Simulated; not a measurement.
## Single-point calculation of V₂CuO₆ (part 1 of 3)

- system: V₂CuO₆ (P-1, 18 atoms in the cell)
- method: DFT r2SCAN, scalar-relativistic, plane waves, PAW, spin-polarised

The structure derives from a Materials Project entry. Figures and captions count atoms from 1; the log counts them from 0 in places.

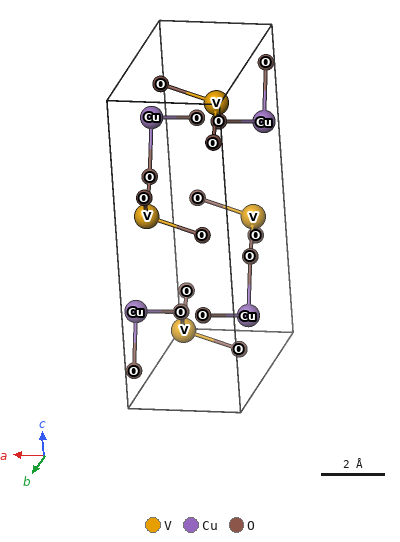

The input geometry (ball-and-stick view of the cell of the calculation, seen at an oblique angle). Near neighbours in the crystal (not all of them lie inside the picture): V has 5 O at 1.66 to 2.00 Å; Cu has 4 O at 1.89 to 1.95 Å; O has 1 Cu at 1.89 to 1.95 Å and 1 V at 1.66 Å; O has 3 V at 1.88 to 2.00 Å.

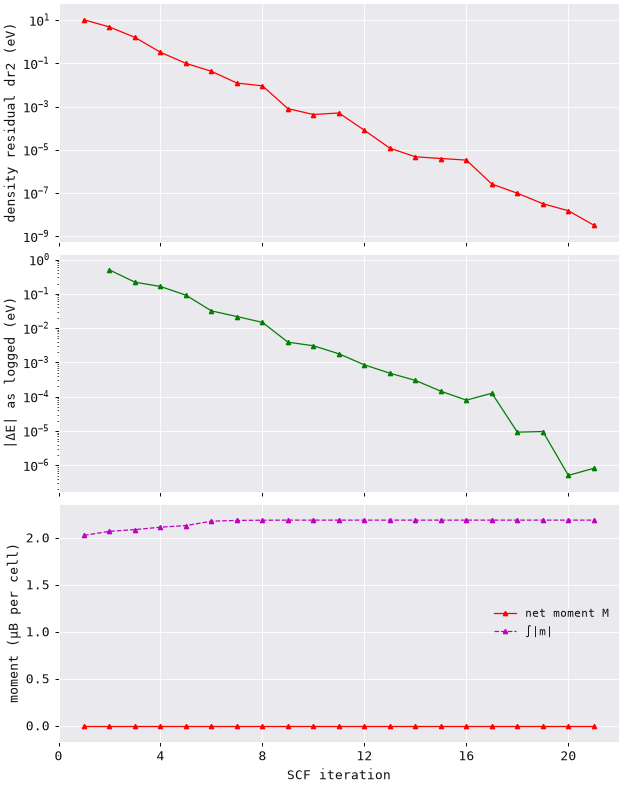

Convergence of the self-consistent field: density residual dr2, size of the energy change and magnetic moment against the SCF iteration. The residual falls almost steadily, with no more than small rises. The net moment stays at 0.0 μB per cell.

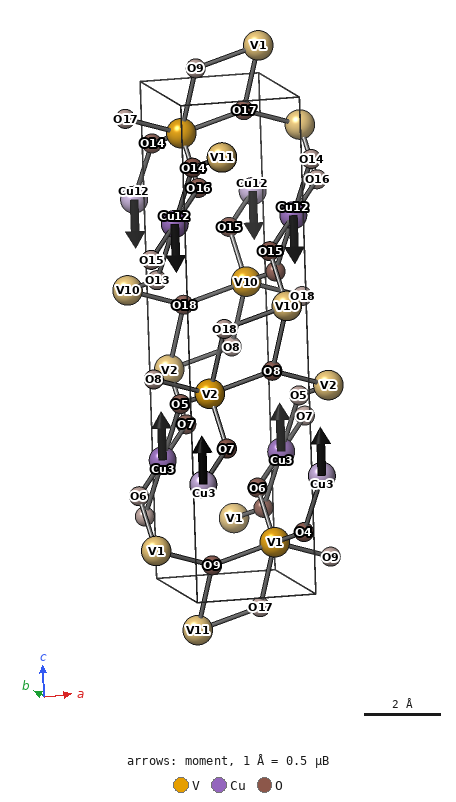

Magnetic moments of the sites as black arrows (ball-and-stick view of the cell of the calculation, seen slightly off an axis; neighbours outside the cell are drawn fainter; atoms are numbered from 1 in the order of the input); small moments hardly show. The run is collinear, so the axis drawn is arbitrary. Site moments: Cu3 (0.65 μB); Cu12 (−0.65 μB); O6 (0.06 μB); O15, O16 (−0.06 μB); O7 (0.06 μB); O4 (0.05 μB); O13 (−0.05 μB), among others. They are counted near the atoms and needn't add up to the moment of the cell.

The input that produced these results follows, with the program's output.

Input file:
```yaml
crystal:
  lattice:
    - [-3.5895079414, 0.0981882511, -0.0515803961]
    - [-1.4986564548, -4.654893849, 0.3420104907]
    - [-0.7570001763, -0.8823130544, 13.1378078556]
  atoms:
    - { symbol: V, position: [-0.2110281759, -0.6403047209, 0.0902296194] }
    - { symbol: V, position: [-0.7889718241, -0.8596952791, 0.4097703806] }
    - { symbol: Cu, position: [0.0, -0.25, 0.25], spin: 1.0 }
    - { symbol: O, position: [-0.0793666163, -0.9929988835, 0.1256960311] }
    - { symbol: O, position: [-0.9206333837, -0.5070011165, 0.3743039689] }
    - { symbol: O, position: [-0.2853353394, -0.477523461, 0.1937460904] }
    - { symbol: O, position: [-0.7146646606, -1.022476539, 0.3062539096] }
    - { symbol: O, position: [-0.274905402, -0.9147042882, 0.4498598497] }
    - { symbol: O, position: [-0.725094598, -0.5852957118, 0.0501401503] }
    - { symbol: V, position: [-0.2110281759, -0.1403047209, 0.5902296194] }
    - { symbol: V, position: [-0.7889718241, -0.3596952791, 0.9097703806] }
    - { symbol: Cu, position: [0.0, 0.25, 0.75], spin: -1.0 }
    - { symbol: O, position: [-0.0793666163, -0.4929988835, 0.6256960311] }
    - { symbol: O, position: [-0.9206333837, -0.0070011165, 0.8743039689] }
    - { symbol: O, position: [-0.2853353394, 0.022476539, 0.6937460904] }
    - { symbol: O, position: [-0.7146646606, -0.522476539, 0.8062539096] }
    - { symbol: O, position: [-0.274905402, -0.4147042882, 0.9498598497] }
    - { symbol: O, position: [-0.725094598, -0.0852957118, 0.5501401503] }
basis:
  ecutwfc: 500
  ecutrho_ratio: 4
kpoints:
  mp_grid: { grid: [6, 4, 2] }
hamiltonian:
  xc: r2scan
scf:
  occupations: { method: gaussian, width: 0.05 }
  lower_state_search: "off"
output:
  forces: true
  stress: true
  eigenvalues: true
  populations: true
magnetization:
  spin_polarized: true
```

Launched with:
```bash
dft run input.yaml --threads 4 --pin off --max-ram 10240MiB --backend cpu --events-out ev --progress --plain --runs-dir out
```

Output:
```
Engine: dft, x86_64-unknown-linux-gnu
Pseudopotentials: kind: paw
Pseudopotential: V, paw, valence charge 13, recommended cutoff 500 eV (meta_gga), V.paw
Pseudopotential: Cu, paw, valence charge 19, recommended cutoff 500 eV (meta_gga), Cu.paw
Pseudopotential: O, paw, valence charge 6, recommended cutoff 500 eV (meta_gga), O.paw
Functional definition: r2SCAN
  parameter k0 = 0.174
  parameter k1 = 0.065
  parameter a1 = 4.9479
  exchange = r2scan_x(k0 = k0, k1 = k1, a1 = a1)
  correlation = r2scan_c
Crystal: 18 atoms, lattice volume = 220.455 Å³
Basis set: ecut = 500 eV, 5617 PW (Γ), exchange–correlation on 108×144×400 points (64 copies of the dense FFT grid, shifted against one another)
Bands: 100, of which v1, the nominal top of the filled ones, is band 81 counted from 1 (80 counted from 0)
Symmetry: 2 space group operations
Space group: P-1 (ITA 2), of the structure as read, at distance tolerance 6.0e-5 Å
Magnetic group: BNS 2.7 (UNI 7), of the structure as read, at distance tolerance 6.0e-5 Å
k-points: 28 of 48
Non-local potential: V, projectors of the file, l = 0: 3, l = 1: 2, l = 2: 3, l = 3: 1
Non-local potential: Cu, projectors of the file, l = 0: 3, l = 1: 2, l = 2: 3, l = 3: 1
Non-local potential: O, projectors of the file, l = 0: 2, l = 1: 2, l = 2: 1
PAW form: soft (Blöchl's): semilocal exchange-correlation on the pseudo side does not see the compensation charge
PAW frozen core: V, regenerated for the run's functional (the file was generated under x = pbe(κ = 0.804, μ = 0.2195149727645171), c = pbe(β = 0.06672455060314922))
PAW frozen core: Cu, regenerated for the run's functional (the file was generated under x = pbe(κ = 0.804, μ = 0.2195149727645171), c = pbe(β = 0.06672455060314922))
PAW frozen core: O, regenerated for the run's functional (the file was generated under x = pbe(κ = 0.804, μ = 0.2195149727645171), c = pbe(β = 0.06672455060314922))
PAW one-centre angular grid: V, 590 points (default); XC on 160 Gauss nodes
PAW one-centre angular grid: Cu, 590 points (default); XC on 160 Gauss nodes
PAW one-centre angular grid: O, 302 points (default); XC on 160 Gauss nodes
Initial density: superposition of atomic densities (chi_scale 0.1, normalization cell, long waves kept (reshape's long-wave potential 0.08 eV rms))
Starting moments: Σ|m| = 2 μB on 2 of 18 sites
Starting magnetic order: antiferromagnet; a translation exchanges its spin sublattices: spin-degenerate at every k-point
Initial wavefunctions: pseudopotential atomic-orbital guess
Functional: x = r2scan, c = r2scan; τ floored in thin density (d = 2e-4 eV/Å³)
```

Run time: a run of the r2SCAN single point behind this (18 atoms in its input) took 46 s of wall time on 4 threads of Intel Xeon Platinum 8375C (Ice Lake), with a peak memory of 1.9 GiB. The host was shared, and the program was a development build.
